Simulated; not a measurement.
# Bands by layer and vacuum level of the (100) face of CsCl-type AlCo (8-atom slab), part 3 of 4

Aim: the bands that angle-resolved photoemission would see on the (100) face of CsCl-type AlCo (8-atom slab), and the vacuum level.

DFT, PBE, plane-wave PAW, default files, scalar-relativistic.

So far, work function, upper face (eV): step 3 (relaxing the atoms) 3.80.

**4. Bands by layer**

This is the main run. States are solved along the surface zone's path and weighed by where they lie along the normal, since photoemission sees the top layers.

input.yaml reads:

```yaml
crystal:
  lattice:
    - [2.81940321, 0.0, 0.0]
    - [0.0, 2.81940321, 0.0]
    - [0.0, 0.0, 25.867911235]
  atoms:
    - { symbol: Al, position: [1.0, 1.0, 0.6977086677] }
    - { symbol: Co, position: [0.5, 0.5, 0.6454250234], spin: 2.0 }
    - { symbol: Al, position: [1.0, 1.0, 0.5869857904] }
    - { symbol: Co, position: [0.5, 0.5, 0.5307489565], spin: 2.0 }
    - { symbol: Al, position: [1.0, 1.0, 0.4744258513] }
    - { symbol: Co, position: [0.5, 0.5, 0.418255773], spin: 2.0 }
    - { symbol: Al, position: [1.0, 1.0, 0.363759622] }
    - { symbol: Co, position: [0.5, 0.5, 0.30926347], spin: 2.0 }
magnetization:
  spin_polarized: true
kpoints:
  mp_grid: { grid: [14, 14, 1] }
scf:
  occupations: { method: fermi_dirac, width: 0.05 }
  n_extra_bands: 8
hamiltonian:
  xc: pbe
  pseudopotentials: { kind: paw }
output:
  forces: true
  write_potential: true
  volumetric_format: []
  efg: { contact_densities: true }
  dos:
    projected: true
    de: 0.05
    e_range: [-30, 12]
    method: { smearing: { sigma: 0.15, scheme: gaussian } }
  eigenstates:
    kpoints:
      - [0.5, 0.5, 0.0]
      - [0.475, 0.475, 0.0]
      - [0.45, 0.45, 0.0]
      - [0.425, 0.425, 0.0]
      - [0.4, 0.4, 0.0]
      - [0.375, 0.375, 0.0]
      # [... 40 more points ...]
      - [0.5, 0.42857143, 0.0]
      - [0.5, 0.46428571, 0.0]
    e_range: [-8.0, 4.0]
    unfold:
      supercell_matrix: [[1, 0, 0], [0, 1, 0], [0, 0, 1]]
      layers:
        axis: 3
        edges: [0.154632, 0.391008, 0.421982, 0.58499, 0.616204, 0.85234]
efield:
  axis: 3
  dipole_correction: true
```

On the command line:

```sh
$ dft run input.yaml --threads 4 --pin off --max-ram 12288MiB --backend cpu --events-out ev --progress --plain --runs-dir out
```

Numbers of over 12 decimals in the logs are rounded to 6 here.

The program printed:

```text
[...]
Crystal: 8 atoms, lattice volume = 205.625 Å³
Basis set: ecut = 420 eV, 4067 PW (Γ), exchange–correlation on 40×40×360 points (8 copies of the dense FFT grid, shifted against one another)
Bands: 48, of which v1, the nominal top of the filled ones, is band 40 counted from 1 (39 counted from 0)
Symmetry: 8 space group operations
k-points: 36 of 196
[...]
Starting moments: Σ|m| = 8 μB on 4 of 8 sites
[...]
SCF iter   1: F=—  HF=-22652.429642 eV  |F-HF|=—  |Δ(HF+E_count)|=         —  Δρ=7.66e-2 (↑7.66e-2 ↓6.85e-2)  dr2=2.31e1  dr2_m=9.19e0  M=3.445 μB ∫|m|=4.357 μB  β_m=0.53  ethr=3.10e-3  p=0.000 e·Å  D=2.02e-6 V/Å  ΔV_dip=-0.00 eV  dr2_dipole=3.81e-1  V_vac-E_F(+/−)=7.73/7.73 eV  ⟨swp⟩=10.7  Hψ=19241  notcnv=0
[...]
SCF iter  20: F=-22656.472299 eV  HF=-22656.472299 eV  |F-HF|=6.29e-9  |Δ(HF+E_count)|=   3.56e-9  Δρ=1.44e-6 (↑9.98e-7 ↓1.44e-6)  dr2=7.36e-9  dr2_m=6.27e-10  M=2.060 μB ∫|m|=2.451 μB  ethr=4.17e-11  p=0.031 e·Å  D=2.73e-2 V/Å  ΔV_dip=-0.71 eV  dr2_dipole=5.36e-10  V_vac-E_F(+/−)=3.78/4.49 eV  ⟨swp⟩=16.7  Hψ=27364  notcnv=0
SCF 1 converged in 20 iterations: F = -22656.472299 eV  dr2 = 7.36e-9
[...]
SCF iter   1: F=—  HF=-22652.474065 eV  |F-HF|=—  |Δ(HF+E_count)|=         —  Δρ=7.37e-2 (↑7.37e-2 ↓7.34e-2)  dr2=2.32e1  dr2_m=9.43e0  M=2.672 μB ∫|m|=4.220 μB  β_m=0.90  ethr=3.10e-3  p=0.000 e·Å  D=2.02e-6 V/Å  ΔV_dip=-0.00 eV  dr2_dipole=5.81e-1  V_vac-E_F(+/−)=7.70/7.70 eV  ⟨swp⟩=12.2  Hψ=18228  notcnv=0  defer=2
[...]
efield: sawtooth ramp at fractional position 0.9535 (kept from the solve that this one continues, or follows in the run), width 0.1000; the density the first Hamiltonian is built on has a dipole p = 0.000 e·Å; the dipole correction subtracts the counter field D = 2.02e-6 V/Å, which shifts the + side's vacuum level by -0.00 eV against the − side's; the planar-averaged density in the ramp window peaks in size at 1.4e-5 e/Å³
[...]
SCF iter   2: F=—  HF=-22652.720589 eV  |F-HF|=—  |Δ(HF+E_count)|=   2.47e-1  Δρ=3.15e-2 (↑3.15e-2 ↓2.90e-2)  dr2=2.59e0  dr2_m=1.42e0  M=1.884 μB ∫|m|=3.237 μB  β_m=0.42  ethr=3.10e-3  p=0.101 e·Å  D=8.87e-2 V/Å  ΔV_dip=-2.29 eV  dr2_dipole=3.31e-1  V_vac-E_F(+/−)=4.03/6.32 eV  ⟨swp⟩=4.2  Hψ=7494  notcnv=0  defer=44
[...]
SCF iter   4: F=—  HF=-22656.114895 eV  |F-HF|=—  |Δ(HF+E_count)|=   6.11e-1  Δρ=1.47e-2 (↑1.13e-2 ↓1.47e-2)  dr2=7.57e-1  dr2_m=2.70e-1  M=1.537 μB ∫|m|=2.330 μB  β_m=0.82  ethr=3.10e-3  p=0.055 e·Å  D=4.80e-2 V/Å  ΔV_dip=-1.24 eV  dr2_dipole=1.06e-2  V_vac-E_F(+/−)=3.38/4.62 eV  ⟨swp⟩=3.6  Hψ=4657  notcnv=0  defer=51
[...]
SCF converged after 20 iterations
Magnetization: 2.0597 μB (41.0299 up, 38.9701 down)
Absolute magnetization: 2.4606 μB (∫|ρ↑−ρ↓|, with the PAW one-centre terms)
[...]
Per-site moments (μB) at R_I (Å): [(0.012696, 0.993747), (0.460826, 0.993747), (-0.011541, 1.018028), (0.138838, 1.018028), (-0.00729393, 1.017608), (0.108989, 1.007191), (-0.030936, 1.007191), (1.331225, 1.007191)]
Free energy (F): -22656.472299 eV
[...]
Internal energy: -22656.426708 eV  (E = F + TS)
E sigma→0 (E₀):  -22656.449504 eV
Entropy (-TS):   -0.045591 eV (-5.699 meV/atom)
Fermi energy:    4.324115 eV
Dipole field:    D = 0.027292 V/Å  (p = 0.031014 e·Å, saw-weighted, corrected)
Work function:   Φ+ = 3.7801 eV   Φ− = 4.4862 eV
[...]
--- Forces (eV/Å), atoms counted from 1 ---
  atom   1  Al    -0.00000000     0.00000000    -0.01854603
  atom   2  Co    -0.00000000     0.00000000     0.00064944
  atom   3  Al    -0.00000000     0.00000000     0.00469583
  atom   4  Co     0.00000000     0.00000000    -0.00075868
  atom   5  Al    -0.00000000     0.00000000     0.02257628
  atom   6  Co    -0.00000000     0.00000000     0.61373693
  atom   7  Al    -0.00000000     0.00000000    -0.26018651
  atom   8  Co     0.00000000     0.00000000    -0.36219992
  max |Σ_I F_I| component: 3.27e-5 eV/Å
[...]
atom   1  Al V_zz =    +3.172849   η = 0.0000   by run symmetry: allowed
[...]
atom   2  Co V_zz =    +0.481209   η = 0.0000   by run symmetry: allowed
[...]
atom   3  Al V_zz =    -0.042390   η = 0.0000   by run symmetry: allowed
[...]
atom   4  Co V_zz =    +0.555784   η = 0.0000   by run symmetry: allowed
[...]
atom   5  Al V_zz =    +0.012502   η = 0.0000   by run symmetry: allowed
[...]
atom   6  Co V_zz =    -0.457870   η = 0.0000   by run symmetry: allowed
[...]
atom   7  Al V_zz =    -0.796701   η = 0.0000   by run symmetry: allowed
[...]
atom   8  Co V_zz =    +1.250730   η = 0.0000   by run symmetry: allowed
[...]
--- Band table (eV; the first three rows and the last of 72) ---
  k-point 0 ↑: bands = [... 36 lower, 3.3844, 3.4802, 3.4802, 3.6249, 3.6416, 3.6710, 4.7687, 6.1419, ... 4 higher]
  k-point 1 ↑: bands = [... 36 lower, 3.3440, 3.4261, 3.4860, 3.5761, 3.6252, 3.6897, 4.8385, 6.2412, ... 4 higher]
  k-point 2 ↑: bands = [... 36 lower, 3.2509, 3.4424, 3.4955, 3.5099, 3.5395, 3.8094, 5.0310, 6.4966, ... 4 higher]
  k-point 35 ↓: bands = [... 36 lower, 4.3422, 4.5126, 4.6819, 5.1281, 5.4647, 5.4647, 6.8793, 7.0772, ... 4 higher]
```

Run time: 70 s. Hardware: 4 threads of Intel Xeon Platinum 8259CL at 2.50GHz (Skylake/Cascade Lake), shared host; peak memory 0.92 GiB; 4.4 min of CPU time.

This step gave:

```yaml
free_energy: -22656.4723 eV
energy_at_zero_smearing: -22656.4495 eV
smearing_term_ts: 0.04559 eV
fermi_energy: 4.324 eV
magnetization: 2.060 μB
absolute_magnetization: 2.461 μB
site_moments: 0.01270, 0.4608, -0.01154, 0.1388, -0.007294, 0.1090, -0.03094, 1.331 μB
share_of_occupied_states_in_no_projected_shell: 0.0155 of the occupied states in the window
dos_at_the_fermi_level: 5.463 states/eV/cell
work_function_upper_face: 3.780 eV
work_function_lower_face: 4.486 eV
```

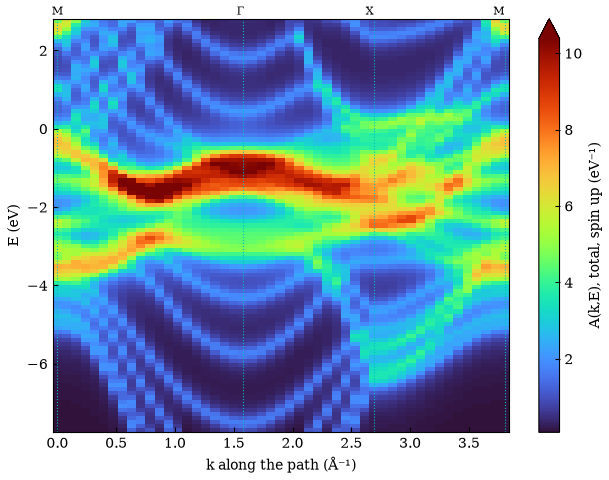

A(k,E), total, spin up over k along the path and E. Zero: Fermi level.

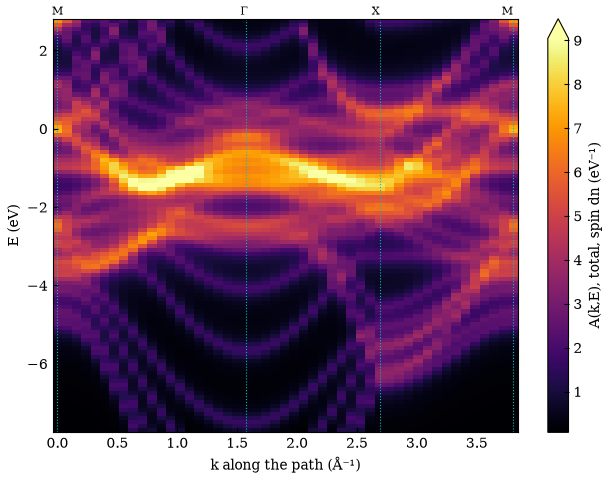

A(k,E), total, spin dn over k along the path and E. Zero: Fermi level.

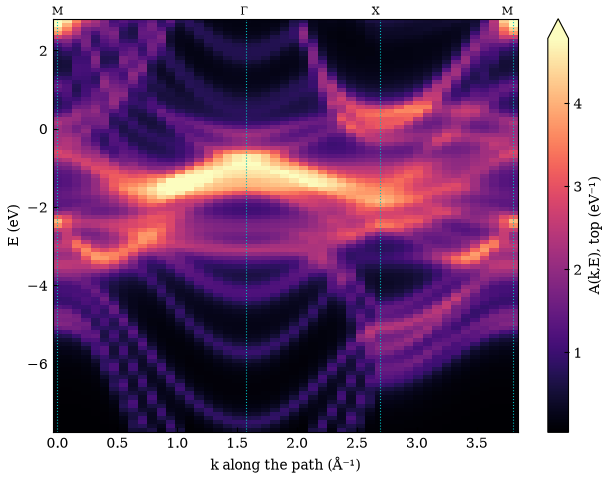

A(k,E), top over k along the path and E. Zero: Fermi level.

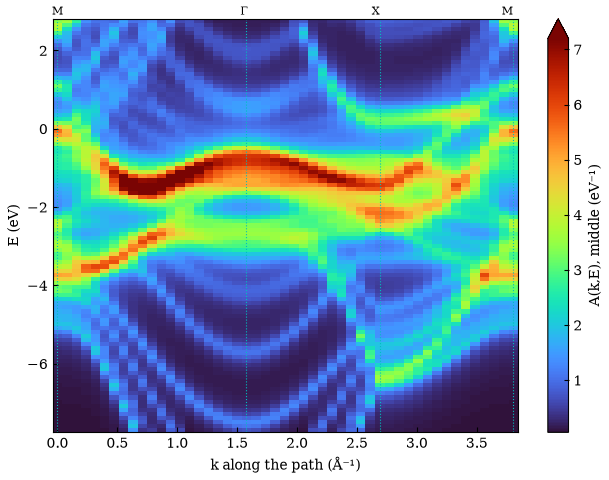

A(k,E), middle over k along the path and E. Zero: Fermi level.

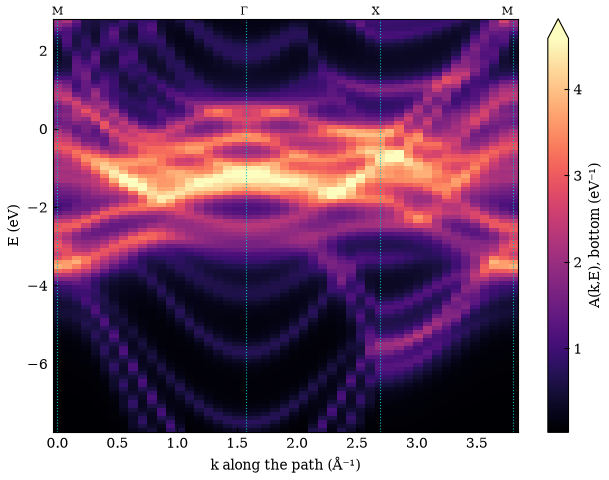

A(k,E), bottom over k along the path and E. Zero: Fermi level.

Peaks of A(k,E) at the labelled points: for each region the eleven nearest the zero at most, each over 6 % of that point's highest, and the highest may be left out; weight and spread sum the levels within three half widths or 0.3 eV, so near peaks share levels. Peaks of the spectral function, the first 40 of 103 rows:

| point | weight on | E (eV) | A (1/eV) | weight near the peak | rms spread of levels (eV) |
| --- | --- | --- | --- | --- | --- |
| M | total | -4.72 | 5.241 | 6 | 0.345 |
| M | total | -3.52 | 12.01 | 13 | 0.299 |
| M | total | -2.98 | 10.2 | 14 | 0.404 |
| M | total | -2.42 | 11.87 | 10 | 0.233 |
| M | total | -0.08 | 12.85 | 12 | 0.255 |
| M | total | 1.06 | 7.518 | 5 | 0.123 |
| M | total | 2.7 | 11.89 | 11 | 0.176 |
| M | top | -4.98 | 1.837 | 1.578 | 0.157 |
| M | top | -4.74 | 1.781 | 1.858 | 0.287 |
| M | top | -3.46 | 2.526 | 2.741 | 0.293 |
| M | top | -3 | 2.476 | 3.327 | 0.424 |
| M | top | -2.38 | 4.071 | 3.309 | 0.304 |
| M | top | -1.76 | 1.428 | 1.88 | 0.413 |
| M | top | -0.62 | 2.855 | 2.775 | 0.273 |
| M | top | 0.16 | 2.319 | 2.028 | 0.217 |
| M | top | 1.08 | 1.519 | 0.826 | 0.057 |
| M | top | 2.74 | 5.121 | 4.558 | 0.164 |
| M | middle | -4.98 | 1.928 | 1.358 | 0.149 |
| M | middle | -4.14 | 3.208 | 3.962 | 0.274 |
| M | middle | -3.74 | 5.082 | 4.675 | 0.257 |
| M | middle | -2.96 | 3.685 | 4.426 | 0.38 |
| M | middle | -2.42 | 3.851 | 3.355 | 0.236 |
| M | middle | -0.96 | 2.597 | 2.207 | 0.224 |
| M | middle | -0.74 | 2.679 | 2.92 | 0.347 |
| M | middle | -0.08 | 5.592 | 4.159 | 0.153 |
| M | middle | 1.08 | 3.183 | 1.918 | 0.057 |
| M | middle | 2.62 | 3.845 | 3.214 | 0.157 |
| M | bottom | -4.68 | 0.478 | 0.325 | 0.3 |
| M | bottom | -3.5 | 3.838 | 3.66 | 0.267 |
| M | bottom | -2.98 | 2.998 | 4.685 | 0.392 |
| M | bottom | -2.54 | 3.02 | 3.183 | 0.261 |
| M | bottom | -1.26 | 2.185 | 2.361 | 0.325 |
| M | bottom | -1 | 2.17 | 3.121 | 0.379 |
| M | bottom | -0.46 | 2.953 | 3.205 | 0.31 |
| M | bottom | 0.36 | 1.695 | 2.232 | 0.382 |
| M | bottom | 0.82 | 2.436 | 2.406 | 0.275 |
| Γ | total | -7.52 | 3.311 | 2 | 0.004 |
| Γ | total | -5.7 | 3.312 | 2 | 0.042 |
| Γ | total | -4.16 | 3.105 | 2 | 0.112 |
| Γ | total | -3.02 | 7.828 | 10 | 0.302 |

The DOS has structure finer than the step of the table below, so its rows give means over 1 eV, whole bins alone (the curve runs from -12.6 to 2.48 eV). Peaks (eV: height): total -1.3: 20.3; Co 3d -1.3: 18.8; Al 3p -3.3: 2.46, 0.5: 1.43; Al 3s -7.4: 0.679, -6.8: 0.777, -5.8: 0.829, -5.3: 0.917; Co 4s -9.9: 0.285, -8.5: 0.329, -3.3: 0.334, -1.5: 0.356.

* holds the states left over by the projection beside any projected weight of its own. The DOS by E, zero at the Fermi level; means over each step; values in states/eV/cell:

| E (eV) | total | Co 3d | Al 3p | Al 3s | Co 4s | Co 4p* |
| --- | --- | --- | --- | --- | --- | --- |
| -12 | 0 | 0 | 0 | 0 | 0 | 0 |
| -11 | 0.0989 | 4.3e-5 | 0.0108 | 0.0386 | 0.0492 | 2.2e-4 |
| -10 | 0.550 | 0.00174 | 0.138 | 0.197 | 0.210 | 0.00279 |
| -9 | 0.846 | 0.0101 | 0.304 | 0.293 | 0.231 | 0.00747 |
| -8 | 1.15 | 0.0355 | 0.476 | 0.393 | 0.229 | 0.0138 |
| -7 | 1.63 | 0.112 | 0.646 | 0.651 | 0.201 | 0.0252 |
| -6 | 2.02 | 0.355 | 0.773 | 0.719 | 0.145 | 0.0311 |
| -5 | 2.56 | 0.817 | 0.921 | 0.634 | 0.158 | 0.0322 |
| -4 | 3.50 | 1.53 | 1.34 | 0.328 | 0.244 | 0.0507 |
| -3 | 8.04 | 5.46 | 2.09 | 0.173 | 0.174 | 0.145 |
| -2 | 10.4 | 8.90 | 1.00 | 0.0522 | 0.222 | 0.195 |
| -1 | 14.5 | 13.1 | 0.764 | 0.0740 | 0.222 | 0.281 |
| 0 | 5.72 | 4.21 | 1.01 | 0.159 | 0.202 | 0.146 |
| 1 | 4.18 | 2.20 | 1.31 | 0.270 | 0.204 | 0.188 |

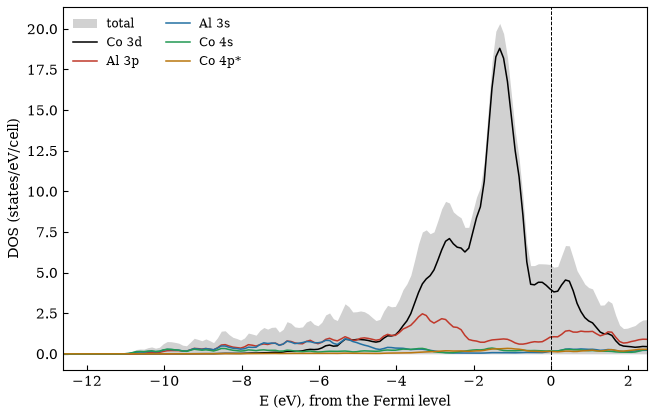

DOS against E.

This run's widths, added to any smearing of the DOS itself: Gaussian 0.45 eV, Lorentzian 0.05 eV plus 0.05 an eV of depth. Intensity against binding energy, zero at the Fermi level; values in % of the maximum within 13 eV:

| binding energy (eV) | 21.2 eV | 40.8 eV | 1486.7 eV | 8047.8 eV |
| --- | --- | --- | --- | --- |
| -1 | 0.704 | 0.722 | 0.718 | 1.26 |
| 0 | 12.8 | 14.6 | 13.4 | 24.6 |
| 1 | 76.6 | 72.3 | 80.3 | 82.2 |
| 2 | 54.7 | 56.8 | 53.8 | 63.0 |
| 3 | 42.6 | 48.7 | 39.5 | 56.7 |
| 4 | 16.3 | 17.6 | 16.2 | 61.5 |
| 5 | 14.1 | 15.0 | 13.5 | 68.6 |
| 6 | 9.68 | 9.67 | 9.97 | 68.6 |
| 7 | 6.95 | 6.72 | 7.69 | 66.8 |
| 8 | 4.23 | 4.07 | 5.27 | 54.1 |
| 9 | 3.05 | 2.76 | 4.23 | 48.2 |
| 10 | 1.93 | 1.57 | 3.03 | 37.2 |
| 11 | 0.612 | 0.482 | 0.977 | 11.8 |
| 12 | - | 0.188 | 0.273 | 2.64 |

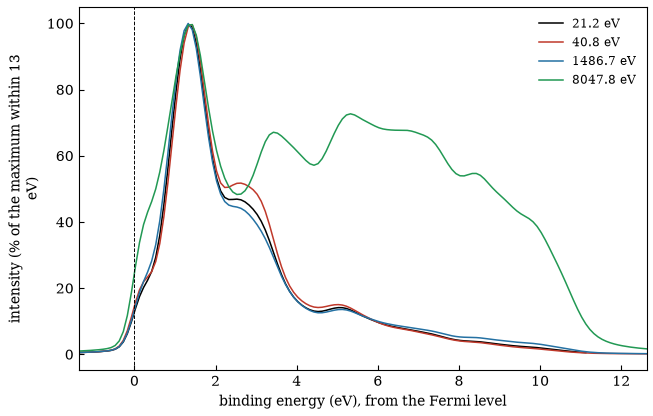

Intensity against binding energy.

Maxima picked by a test of local sharpness, so broad peaks and shoulders can be missing; peaks within 0.45 eV of a curve's cut are left out. Valence peaks, by row:

| photon energy (eV) | binding energy (eV) | height (% of the maximum within 13 eV) | main shell | its share (%) |
| --- | --- | --- | --- | --- |
| 21.2 | 5.05 | 14.13 | Co 3d | 48.05 |
| 21.2 | 1.35 | 100 | Co 3d | 97.49 |
| 40.8 | 5 | 15.03 | Co 3d | 49.72 |
| 40.8 | 2.6 | 51.77 | Co 3d | 88.09 |
| 40.8 | 1.4 | 100 | Co 3d | 96.98 |
| 1487 | 5.1 | 13.56 | Co 3d | 44.57 |
| 1487 | 1.35 | 100 | Co 3d | 97.12 |
| 8048 | 8.4 | 54.71 | Co 4s | 54.71 |
| 8048 | 5.3 | 72.67 | Al 3s | 68.03 |
| 8048 | 3.45 | 67.14 | Co 4s | 46.98 |
| 8048 | 1.4 | 100 | Co 3d | 62.3 |

The planar mean, electrostatic potential oscillates, so the rows of the table below give means over windows of 2 Å about each position, cut where the curve ends. Its maxima inside the range that stand out by 2 % of the span (Å: eV): 1.7: 4.49, 9.3: -5.73, 12.2: -5.84, 15.8: -5.87. Its minima: 8.0: -13.1, 10.8: -13.6, 13.8: -13.4, 16.7: -13.7.

From the Fermi level. Table of planar mean, electrostatic potential by z; means over each step:

| z (Å) | planar mean, electrostatic potential (eV) |
| --- | --- |
| 0 | 4.25 |
| 2 | 4.48 |
| 4 | 4.48 |
| 6 | 3.95 |
| 8 | -7.68 |
| 10 | -8.43 |
| 12 | -7.12 |
| 14 | -9.38 |
| 16 | -8.68 |
| 18 | -6.48 |
| 20 | 2.73 |
| 22 | 3.77 |
| 24 | 3.79 |

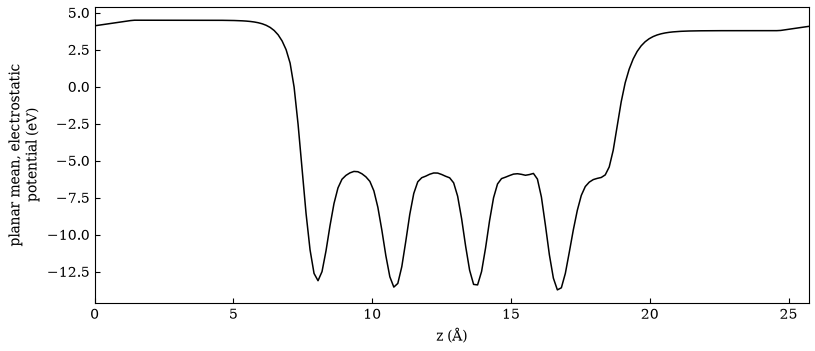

Planar mean, electrostatic potential against z.

Shapes are the site's partial DOS without matrix elements, which overweights lines from ligand s bands. The intensity by emission energy less the core level's binding energy, zero at the Fermi level; read off at these points; values in % of the unpolarised maximum:

| emission energy less the core level's binding energy (eV) | Al K-beta | Al K-beta, E along x | Al K-beta, E along y | Al K-beta, E along z | Al L2,3 | Co L-alpha |
| --- | --- | --- | --- | --- | --- | --- |
| -12.0 | 1.55 | 1.62 | 1.62 | 1.42 | 1.82 | 0.232 |
| -11.0 | 3.24 | 3.34 | 3.34 | 3.03 | 7.27 | 0.296 |
| -10.0 | 8.99 | 9.33 | 9.33 | 8.30 | 26.2 | 0.401 |
| -9.0 | 17.1 | 18.1 | 18.1 | 15.0 | 39.4 | 0.600 |
| -8.0 | 25.4 | 27.7 | 27.7 | 20.8 | 51.5 | 0.999 |
| -7.0 | 34.2 | 38.1 | 38.1 | 26.4 | 83.2 | 1.89 |
| -6.0 | 42.1 | 46.3 | 46.3 | 33.8 | 95.8 | 4.03 |
| -5.0 | 51.2 | 51.6 | 51.6 | 50.3 | 87.6 | 7.83 |
| -4.0 | 71.5 | 72.1 | 72.1 | 70.3 | 49.5 | 15.0 |
| -3.2 | 99.9 | 102 | 102 | 96.0 | 33.5 | 33.9 |
| -3.1 | 99.6 | 102 | 102 | 95.6 | 29.8 | 36.6 |
| -3.0 | 98.7 | 101 | 101 | 94.8 | 25.7 | 39.2 |
| -2.0 | 57.3 | 55.1 | 55.1 | 61.8 | 8.43 | 63.7 |
| -1.0 | 43.1 | 39.6 | 39.6 | 49.7 | 10.5 | 87.7 |
| 0.0 | 24.8 | 17.6 | 17.6 | 34.0 | 9.23 | 22.4 |
| 1.0 | 3.81 | 3.32 | 3.32 | 4.48 | 0.514 | 3.73 |

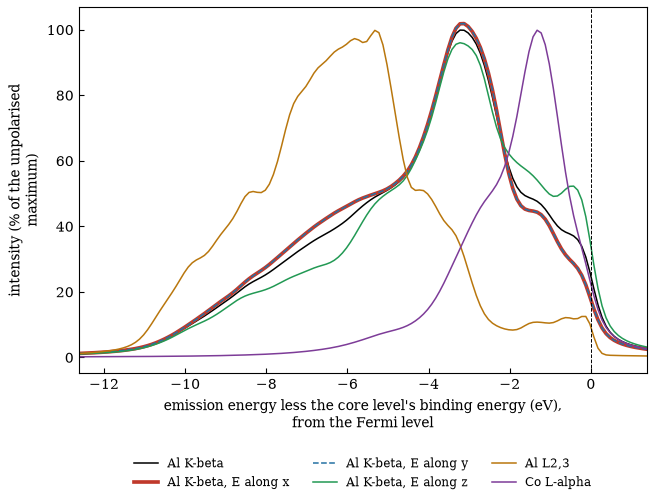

Intensity against emission energy less the core level's binding energy.

Recipe: projected DOS times atomic cross section and asymmetry factor (linear light, 10° from the polarisation), occupied states only, Fermi edge at 300 K, a Lorentzian width of 0.05 eV growing by 0.05 eV per eV of binding energy, and a resolution of 0.45 eV. Each atom is damped by exp[−depth/(λ cos θ)], θ = 75° from the normal, λ from the universal curve. Curves are cut 10 eV under the photon energy, above any shell that the free atom's threshold puts out of reach, or at the lower edge of the window: 11.2 eV at 21.2 eV, 12.7 eV at 40.8 eV, 12.7 eV at 1486.7 eV and 12.7 eV at 8047.8 eV. A star in tables and legends marks shells that hold the states left over by the projection (1.6 % of the filled ones), a stand-in for orbitals that the files don't project on. Matrix elements of the solid and inelastic losses aren't modelled, nor non-dipole terms, which matter above 3 keV.

[end of part 3 of 4]

[Logs are printed without paths, hosts, clocks, repeated set-up lines and the standing remarks that a program may print on its own settings, such as how far it seeks lower states.]

[Hosts, paths, dates, database ids (printed as entryN), source tags and the programs' standing remarks are cut or masked in the printed files.]

[Maps of the electrostatic potential energy from the program leave out the sawtooth potential of an applied field or a dipole correction, so their vacuum need not be flat; work functions include it.]
